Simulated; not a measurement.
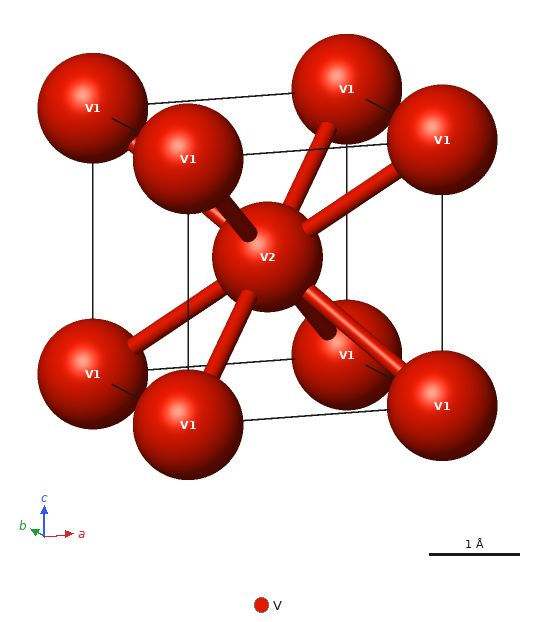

Figure 1. The input geometry of run 1 (ball-and-stick view of the cell of the calculation, seen slightly off an axis; atoms are numbered from 1 in the order of the input). Near neighbours in the crystal (not all of them lie inside the picture): V has 8 V at 2.62 Å.

## Two runs on V

System: V (Im-3m, 2 atoms in the cell).
Method of run 1: DFT, PBE, PAW, plane waves, scalar-relativistic, no spin polarisation.

The structure derives from an entry of the Crystallography Open Database. Text and figures count atoms from 1; the logs count them from 0 in places.

## Input file, run 1
```yaml
crystal:
  lattice:
    - [3.02658, 0.0, 0.0]
    - [0.0, 3.02658, 0.0]
    - [0.0, 0.0, 3.02658]
  atoms:
    - { symbol: V, position: [0.0, 0.0, 0.0] }
    - { symbol: V, position: [0.5, 0.5, 0.5] }
hamiltonian:
  xc: pbe
  pseudopotentials: { kind: paw }
basis:
  ecutwfc: 420
kpoints:
  mp_grid: { grid: [8, 8, 8] }
scf:
  occupations: { method: gaussian, width: 0.1 }
  lower_state_search: "off"
output:
  forces: true
  stress: true
```

Hardware: 2 threads of an x86-64 CPU, shared host.

## Output, shortened to warnings, some set-up lines, iterations and results (run 1)
```
Basis set: ecut = 420 eV, 515 PW (Γ), exchange–correlation on 48×48×48 points (8 copies of the dense FFT grid, shifted against one another)
Symmetry: 96 space group operations
k-points: 35 of 512
Initial density: superposition of atomic densities (neutral atoms: chi_scale 0, normalization atom), corrected by the library's trained network
[...]
SCF iter   1: F=—  HF=-5824.813528 eV  |F-HF|=—  |Δ(HF+E_count)|=         —  Δρ=4.62e-3  dr2=1.68e-3  ethr=1.77e-3  ⟨swp⟩=3.6  Hψ=2163  notcnv=0
SCF iter   2: F=—  HF=-5824.813844 eV  |F-HF|=—  |Δ(HF+E_count)|=   3.17e-4  Δρ=2.71e-3  dr2=6.45e-4  ethr=6.48e-6  ⟨swp⟩=1.0  Hψ=875  notcnv=0
SCF iter   3: F=—  HF=-5824.813973 eV  |F-HF|=—  |Δ(HF+E_count)|=   1.29e-4  Δρ=1.68e-4  dr2=3.76e-6  ethr=2.48e-6  ⟨swp⟩=1.0  Hψ=591  notcnv=0
SCF iter   4: F=—  HF=-5824.813984 eV  |F-HF|=—  |Δ(HF+E_count)|=   1.12e-5  Δρ=4.43e-5  dr2=4.34e-7  ethr=1.45e-8  ⟨swp⟩=2.2  Hψ=829  notcnv=0
SCF iter   5: F=-5824.813984 eV  HF=-5824.813984 eV  |F-HF|=1.97e-9  |Δ(HF+E_count)|=   1.29e-7  Δρ=4.12e-6  dr2=1.97e-9  ethr=1.67e-9  ⟨swp⟩=3.0  Hψ=1056  notcnv=0
SCF iter   6: F=-5824.813984 eV  HF=-5824.813984 eV  |F-HF|=2.91e-11  |Δ(HF+E_count)|=  2.73e-10  Δρ=9.18e-7  dr2=6.43e-11  ethr=7.59e-12  ⟨swp⟩=1.0  Hψ=1712  notcnv=0
SCF 1 converged in 6 iterations: F = -5824.813984 eV  dr2 = 6.43e-11
SCF converged after 6 iterations
Free energy (F): -5824.813984 eV
Harris-Foulkes:  -5824.813984 eV  (|F-HF|=2.91e-11)
Internal energy: -5824.790604 eV  (E = F + TS)
E sigma→0 (E₀):  -5824.802294 eV
Entropy (-TS):   -0.023380 eV (-11.690 meV/atom)
Fermi energy:    15.990552 eV
--- Per-component energies (eV) ---
  E_band       = -303.377499
  E_kinetic    = 671.227560
  E_local      = -1827.613087  (includes V_loc(G=0)·N_el)
  E_nonlocal   = -91.476395
  E_hartree    = 834.788643
  E_xc         = -260.507973
  E_vxc        = -330.217253  (∫ρ·V_xc dr)
  E_paw        = -2225.062040  (= ΣΔE_a)
  E_vpaw       = -394.876455  (= ΣTr[D̂ρ^β])
  E_aug_tail   = 0.000512  (compensation charges beyond the density's cutoff)
  E_ewald      = -2926.147824
  E_smearing   = -0.023380  (= −TS)
  E_closure    = 0.000000  (closes the sum)
  Σ components = -5824.813984   (vs F -5824.813984, Δ=0.00e0)
--- Forces (eV/Å), atoms counted from 1 ---
  atom   1  V      0.00000000    -0.00000000    -0.00000000
  atom   2  V      0.00000000    -0.00000000     0.00000000
  max |Σ_I F_I| component: 4.51e-29 eV/Å
--- Stress (GPa, compression-positive) ---
       -5.088130      -0.000000      -0.000000
       -0.000000      -5.088130      -0.000000
        0.000000       0.000000      -5.088130
  P = ⅓ Tr σ = -5.0881 GPa (-50.881 kbar)
```

For run 2 the input was changed thus:
```diff
+magnetization:
+  spin_polarized: true
```

Predict how the results change.

The energy is the same within 0.01 meV per atom. With spin allowed, the absolute moment of the cell comes to 0.00 μB. No starting moments were typed, and other magnetic orders weren't tried. The SCF takes 14 iterations against 6. The two runs start from different initial densities, which also moves the count.

## Output, shortened to warnings, some set-up lines, iterations and results (run 2)
```
Basis set: ecut = 420 eV, 515 PW (Γ), exchange–correlation on 48×48×48 points (8 copies of the dense FFT grid, shifted against one another)
Symmetry: 96 space group operations
k-points: 35 of 512
Initial density: superposition of atomic densities (chi_scale 0.1, normalization cell)
[...]
SCF iter   1: F=—  HF=-5825.397134 eV  |F-HF|=—  |Δ(HF+E_count)|=         —  Δρ=4.44e-2 (↑4.44e-2 ↓4.44e-2)  dr2=2.01e0  dr2_m=0.00e0  M=0.000 μB ∫|m|=0.000 μB  β_m=0.30  …
SCF iter   2: F=—  HF=-5821.910917 eV  |F-HF|=—  |Δ(HF+E_count)|=    3.49e0  Δρ=1.26e-1 (↑1.17e-1 ↓1.26e-1)  dr2=1.12e-1  dr2_m=3.72e0  M=3.868 μB ∫|m|=3.868 μB  ethr=3.10e-3 …
SCF iter   3: F=—  HF=-5824.326331 eV  |F-HF|=—  |Δ(HF+E_count)|=         —  Δρ=7.82e-2 (↑7.82e-2 ↓5.10e-2)  dr2=4.27e-1  dr2_m=1.00e0  M=1.869 μB ∫|m|=1.869 μB  β_m=0.30  …
SCF iter   4: F=—  HF=-5824.416108 eV  |F-HF|=—  |Δ(HF+E_count)|=   8.98e-2  Δρ=4.88e-2 (↑4.88e-2 ↓4.73e-2)  dr2=3.38e-2  dr2_m=5.69e-1  M=1.738 μB ∫|m|=1.738 μB  β_m=0.56  …
SCF iter   5: F=—  HF=-5824.743797 eV  |F-HF|=—  |Δ(HF+E_count)|=   3.28e-1  Δρ=3.33e-2 (↑3.33e-2 ↓1.47e-2)  dr2=1.36e-1  dr2_m=1.31e-1  M=1.252 μB ∫|m|=1.252 μB  β_m=0.56  …
[... 5 lines ...]
SCF iter  11: F=—  HF=-5824.813961 eV  |F-HF|=—  |Δ(HF+E_count)|=   6.06e-6  Δρ=9.86e-5 (↑9.19e-5 ↓9.86e-5)  dr2=2.10e-8  dr2_m=2.29e-6  M=-0.073 μB ∫|m|=0.073 μB  β_m=0.97  …
SCF iter  12: F=—  HF=-5824.813969 eV  |F-HF|=—  |Δ(HF+E_count)|=   8.24e-6  Δρ=7.98e-5 (↑7.26e-5 ↓7.98e-5)  dr2=1.64e-8  dr2_m=1.47e-6  M=-0.060 μB ∫|m|=0.060 μB  β_m=0.98  …
SCF iter  13: F=—  HF=-5824.813984 eV  |F-HF|=—  |Δ(HF+E_count)|=         —  Δρ=7.08e-6 (↑7.08e-6 ↓7.08e-6)  dr2=2.48e-8  dr2_m=0.00e0  M=0.000 μB ∫|m|=0.000 μB  β_m=0.98  …
SCF iter  14: F=-5824.813984 eV  HF=-5824.813984 eV  |F-HF|=5.58e-8  |Δ(HF+E_count)|=   1.45e-8  Δρ=8.20e-6 (↑8.20e-6 ↓8.20e-6)  dr2=6.08e-8  dr2_m=0.00e0  M=0.000 μB …
SCF 1 converged in 14 iterations: F = -5824.813984 eV  dr2 = 6.08e-8
this state was not tested for a lower state beside it, because too few of the mixer's solves of this state at the end of the SCF gave a reading for the test (the SCF was short, the solves that were read can be of a state that the SCF has left, the mixer's history had been emptied shortly before, …
SCF converged after 14 iterations
Magnetization: 0.0000 μB (13.0000 up, 13.0000 down)
Absolute magnetization: 0.0000 μB (∫|ρ↑−ρ↓|)
Spin contamination: 0.0000 ħ² per cell (⟨S²⟩ above its minimum at these occupations)
Per-site moments (μB) at R_I (Å): [(0.0, 1.0812017562166862), (0.0, 1.0812017562166862)]
Free energy (F): -5824.813984 eV
Harris-Foulkes:  -5824.813984 eV  (|F-HF|=5.58e-8)
Internal energy: -5824.790604 eV  (E = F + TS)
E sigma→0 (E₀):  -5824.802294 eV
Entropy (-TS):   -0.023380 eV (-11.690 meV/atom)
Fermi energy:    15.990427 eV
--- Per-component energies (eV) ---
  E_band       = -303.382108
  E_kinetic    = 671.229040
  E_local      = -1827.624942  (includes V_loc(G=0)·N_el)
  E_nonlocal   = -91.473953
  E_hartree    = 834.798287
  E_xc         = -260.507571
  E_vxc        = -330.216710  (∫ρ·V_xc dr)
  E_paw        = -2225.064152  (= ΣΔE_a)
  E_vpaw       = -394.878195  (= ΣTr[D̂ρ^β])
  E_aug_tail   = 0.000512  (compensation charges beyond the density's cutoff)
  E_ewald      = -2926.147824
  E_smearing   = -0.023380  (= −TS)
  E_closure    = -0.000000  (closes the sum)
  Σ components = -5824.813984   (vs F -5824.813984, Δ=0.00e0)
--- Forces (eV/Å), atoms counted from 1 ---
  atom   1  V      0.00000000    -0.00000000    -0.00000000
  atom   2  V      0.00000000     0.00000000     0.00000000
  max |Σ_I F_I| component: 7.62e-29 eV/Å
--- Stress (GPa, compression-positive) ---
       -5.088349       0.000000      -0.000000
        0.000000      -5.088349       0.000000
        0.000000      -0.000000      -5.088349
  P = ⅓ Tr σ = -5.0883 GPa (-50.883 kbar)
```

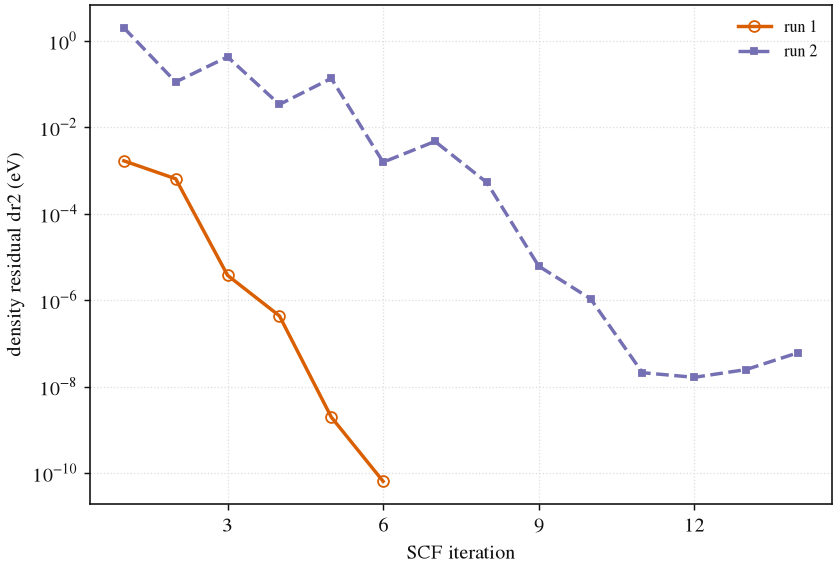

Figure 2. Convergence of the two runs: density residual dr2 against the SCF iteration. Run 1 takes 6 iterations in all, and run 2 takes 14.

## The two runs side by side

```csv
quantity,run 1,run 2
outcome,converged,converged
free energy per atom (eV),−2912.4070,−2912.4070
"energy per atom, smearing taken to zero (eV)",−2912.4011,−2912.4011
pressure (GPa),−5.09,−5.09
largest force (eV/Å),0.000,0.000
SCF iterations,6,14
irreducible k-points,35,35
plane waves at Γ,515,515
net moment of the cell (μB),–,0.00
absolute moment of the cell (μB),–,0.00
```

For both runs: The cell is under a tension of 5.1 GPa at this level, so it is not at its equilibrium volume. For run 1: The run has no spin polarisation, so a magnetic state may lie lower. For run 2: Warnings: spin is on but no starting moments are given; the state was not tested for a lower one.

Time and hardware: of two timed runs behind this (inputs of 2 atoms), the shorter needed 0.42 s of wall time and the longer 1.3 s, on 2 threads (processor not recorded). The program was a development build.
